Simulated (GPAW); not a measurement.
# A GW chain in GPAW: CaS (Oldhamite), part 2 of 2

Aim: the G0W0 gap of CaS (Oldhamite) on LDA, step by step.

GPAW 26.7.0; LDA and many-body steps on it, plane waves. Known limits of the many-body steps: not at the basis limit; coarse k mesh.

So far. Step 3 (Bands along the symmetry lines): The gap is 2.164 eV, as in the run before at this level. Step 4 (Empty states on the mesh, 4×4×4 mesh, 422 bands): On this mesh the gap is 2.164 eV.

The database entry behind the starting cell differs from later determinations by our own check (0.1 to 0.3 % short, probably kX units), so it need not match the best structure at ambient conditions.

### 5. Screening and self-energy, 4×4×4 mesh, 191 bands, screening to 150 eV

G0W0 replaces the xc potential by the self-energy, built once from these orbitals. Only a window of levels is corrected, while the sums run over the empty bands that the input names.

This step: G0W0 on LDA, plane waves, PAW.

run.py

```python
import json
import numpy as np
from gpaw.mpi import world
from gpaw.response.g0w0 import G0W0

gw = G0W0('full.gpw',
    filename='gw',
    kpts=[0, 5],
    bands=(6, 10),
    ecut=150,
    nbands=191,
    integrate_gamma='WS',
    ppa=True)
gw.calculate()
res = {mode: {k: v for k, v in r.items() if k != 'sigma_eskwn'}
       for mode, r in gw.all_results.items()}

if world.rank == 0:
    with open('result.json', 'w') as f:
        json.dump(res, f, default=lambda x: x.tolist())
```

Launch:

```bash
$ mpirun -n 4 gpaw python run.py
```

Numbers of over 12 decimals in the logs are rounded to 6 here.

The program printed:

```text
Using integrator: PointIntegrator
FrequencyGridDescriptor(from 0.000+0.000j to 0.000+27.211j eV, 2 points)
Nonperiodic BCs:  [False False False]
Using integrator: PointIntegrator
FrequencyGridDescriptor(from 0.000+0.000j to 0.000+27.211j eV, 2 points)
Nonperiodic BCs:  [False False False]
  ___  _ _ _
 |   || | | |
 | | || | | |
 |__ ||_____|
 |___|

BZ k-points: Symmetries present (total): 48

  [... matrices ...]
64 k-points: 4 x 4 x 4 Monkhorst-Pack grid + [1/8,1/8,1/8]
8 k-points in the irreducible part of the Brillouin zone
       k-points in crystal coordinates                weights
   0:     0.00000000    0.00000000    0.00000000          1/64
   1:     0.25000000    0.25000000    0.00000000          6/64
   2:     0.25000000    0.25000000    0.25000000          8/64
   3:     0.50000000    0.25000000   -0.25000000          6/64
   4:     0.50000000    0.25000000    0.25000000         12/64
   5:     0.50000000    0.50000000    0.00000000          3/64
   6:     0.50000000    0.50000000    0.25000000         24/64
   7:     0.50000000    0.50000000    0.50000000          4/64

Distributing spins, k-points and bands (1 x 2 x 4) over 4 processes
Number of blocks: 1

Quasi particle states:
k-points (IBZ indices): [0, 5]
Band range: (6, 10)
  [... matrices ...]
Computational parameters:
Plane wave cut-off: 150 eV
Number of bands: 191
Coulomb cutoff: None
Broadening: 0.1 eV

fxc modes: GW
Kernel: RPA
Using Godby-Needs plasmon-pole approximation:
  Fitting energy: i*E0, E0 = 1.000 Hartree
Summing all q:

Calculating screened Coulomb potential
No Coulomb truncation
FrequencyGridDescriptor(from 0.000+0.000j to 0.000+27.211j eV, 2 points)
Removing empty qpoint cache files...

Calculating chi0 body with:
    Ground state adapter containing:
    Number of spins: 1
    Number of kpoints: 64
    Number of irreducible kpoints: 8
    Number of completely occupied states: 8
    Number of partially occupied states: 8
    Occupied states memory: 0.9765625 M / cpu

    Linear response parametrization:
    q_c: [0.0, 0.0, 0.0]
    Number of frequency points: 2
    Planewave cutoff: 150.0
    Number of bands: 191
    Number of planewaves: 181
    Broadening (eta): 1e-06
    comm.size: 4
    kncomm.size: 4
    blockcomm.size: 1

    Memory estimate of potentially large arrays:
        chi0_wGG: 0.999786 M / cpu
Integrating chi0 body.

Symmetries of q_c:
    Direct symmetries (Uq -> q): 48
    Indirect symmetries (TUq -> q): 0
In total 48 allowed symmetries.

  [... matrices ...]
8 groups of equivalent kpoints. 87.5% reduction.

Integral kind: response function
Integrating chi0 head and wings.

Symmetries of q_c:
    Direct symmetries (Uq -> q): 48
    Indirect symmetries (TUq -> q): 0
In total 48 allowed symmetries.

  [... matrices ...]
8 groups of equivalent kpoints. 87.5% reduction.

Integral kind: response function wings

Calculating chi0 body with:
    Ground state adapter containing:
    Number of spins: 1
    Number of kpoints: 64
    Number of irreducible kpoints: 8
    Number of completely occupied states: 8
    Number of partially occupied states: 8
    Occupied states memory: 0.9765625 M / cpu

    Linear response parametrization:
[... the further q-points ...]

Results:
f:      Occupation numbers
eps:     KS-eigenvalues [eV]
vxc:     KS vxc [eV]
exx:     Exact exchange [eV]
sigma:   Self-energies [eV]
dsigma:  Self-energy derivatives
Z:       Renormalization factors
qp:      QP-energies [eV]

k-point 0 (0): (0.000, 0.000, 0.000)                GW
band       f     eps     vxc     exx   sigma  dsigma       Z      qp
                                                                   GW
   6   1.000   4.006 -15.356 -18.073   1.630  -0.274   0.785   3.152
   7   1.000   4.006 -15.356 -18.073   1.630  -0.274   0.785   3.152
   8   0.000   7.909 -11.714  -6.876  -4.077  -0.221   0.819   8.532
   9   0.000   7.982 -13.344  -6.754  -4.506  -0.232   0.812   9.673

k-point 1 (5): (0.500, 0.500, 0.000)                GW
band       f     eps     vxc     exx   sigma  dsigma       Z      qp
                                                                   GW
   6   1.000   3.179 -14.695 -17.791   1.889  -0.278   0.782   2.236
   7   1.000   3.179 -14.695 -17.791   1.889  -0.278   0.782   2.236
   8   0.000   6.170 -11.115  -5.825  -3.887  -0.219   0.821   7.321
   9   0.000   9.458 -16.464  -8.969  -4.709  -0.240   0.806  11.705
```

Elapsed: 34 s, on 4 MPI ranks of Arm Neoverse V2, shared host; peak memory 1.1 GiB.

This step gave:

| Item | Value |
| --- | --- |
| G0W0 gap on the points computed | 4.169 eV |
| least direct G0W0 gap on the computed points | 5.086 eV |
| Z at the valence top | 0.7849 |
| Z at the conduction bottom | 0.8205 |
| starting gap on the mesh | 2.164 eV |
| k of the valence top | 0, 0, 0 |
| k of the conduction bottom | 0.5, 0.5, 0 |

The gap on the mesh goes from 2.16 eV to 4.17 eV, a correction of +2.01 eV.

Limits: finite bands, cutoff and mesh; coarse k mesh. v1 is the top filled band, c1 the lowest empty one. The levels before and after the correction (eV, zero at the valence-band top of each column):

|  | conduction bottom | valence top |
| --- | --- | --- |
| Kohn-Sham | 2.16 | 0.00 |
| G0W0 | 4.17 | 0.00 |

|  | level | energy (eV) |
| --- | --- | --- |
| Kohn-Sham | Γ v2-v1 | 0.000 |
| Kohn-Sham | Γ c1 | 3.903 |
| Kohn-Sham | Γ c2 | 3.976 |
| Kohn-Sham | (0.5 0.5 0) v2-v1 | -0.827 |
| Kohn-Sham | (0.5 0.5 0) c1 | 2.164 |
| Kohn-Sham | (0.5 0.5 0) c2 | 5.452 |
| G0W0 | Γ v2-v1 | 0.000 |
| G0W0 | Γ c1 | 5.380 |
| G0W0 | Γ c2 | 6.521 |
| G0W0 | (0.5 0.5 0) v2-v1 | -0.917 |
| G0W0 | (0.5 0.5 0) c1 | 4.169 |
| G0W0 | (0.5 0.5 0) c2 | 8.553 |

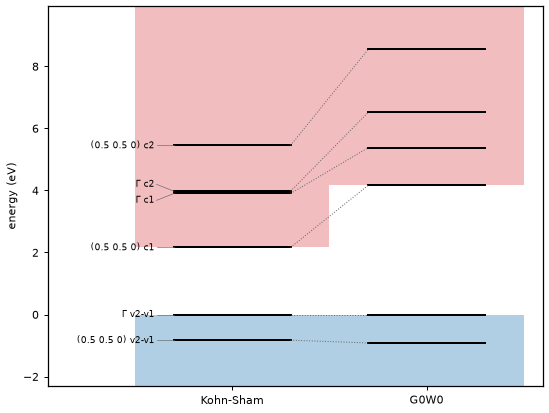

Levels before and after the correction. Shaded: valence and conduction bands.

### 6. Where the time went

Times are wall times on 4 MPI ranks of Arm Neoverse V2, shared host, good to a factor of about two.

| step | time | share | memory (GiB) |
| --- | --- | --- | --- |
| ground state | 3.8 s | 8 % | 0.57 |
| bands along the symmetry lines | 4.2 s | 9 % | 0.62 |
| empty states on the mesh | 5.2 s | 11 % | 0.94 |
| screening and self-energy | 34 s | 72 % | 1.1 |

### 7. What came out

- LDA gap: 2.16 eV, indirect
- G0W0 gap on the mesh: 4.17 eV
- GW settings: 4×4×4 mesh, 191 bands, screening to 150 eV, Godby-Needs plasmon pole
- known limits: not at the basis limit; coarse k mesh

**Reading.** G0W0 moves the gap on the mesh from 2.16 eV to 4.17 eV (+2.01 eV), with Z of 0.78 and 0.82 at the edges. Only 2 of the mesh's irreducible points were corrected, so a valley elsewhere could overtake. The dearest step here is «screening and self-energy». Bands and cutoff are finite, so the gap is not at the basis limit. The miss can reach some tenths of an eV and take either sign; the mesh is an error of its own. These stock PAW sets were not made for GW. In the G0W0 run levels were corrected at 2 k points alone, so a gap called «on the mesh» is the least over those, and an edge elsewhere would be missed. The 4×4×4 mesh is coarse for this cell, which bears on the long-range parts of exchange and screening.

[Paths, hosts, dates, memory and timing lines, banners, echoed tables and standing remarks are left out of the program output.]

[Logs are printed without paths, hosts, clocks, repeated set-up lines and the standing remarks that a program may print on its own settings, such as how far it seeks lower states.]

[Runs of the session that timed out or met a known fault of the program may be left out.]

[Hosts, paths, dates, database ids (printed as entryN), source tags and the programs' standing remarks are cut or masked in the printed files.]
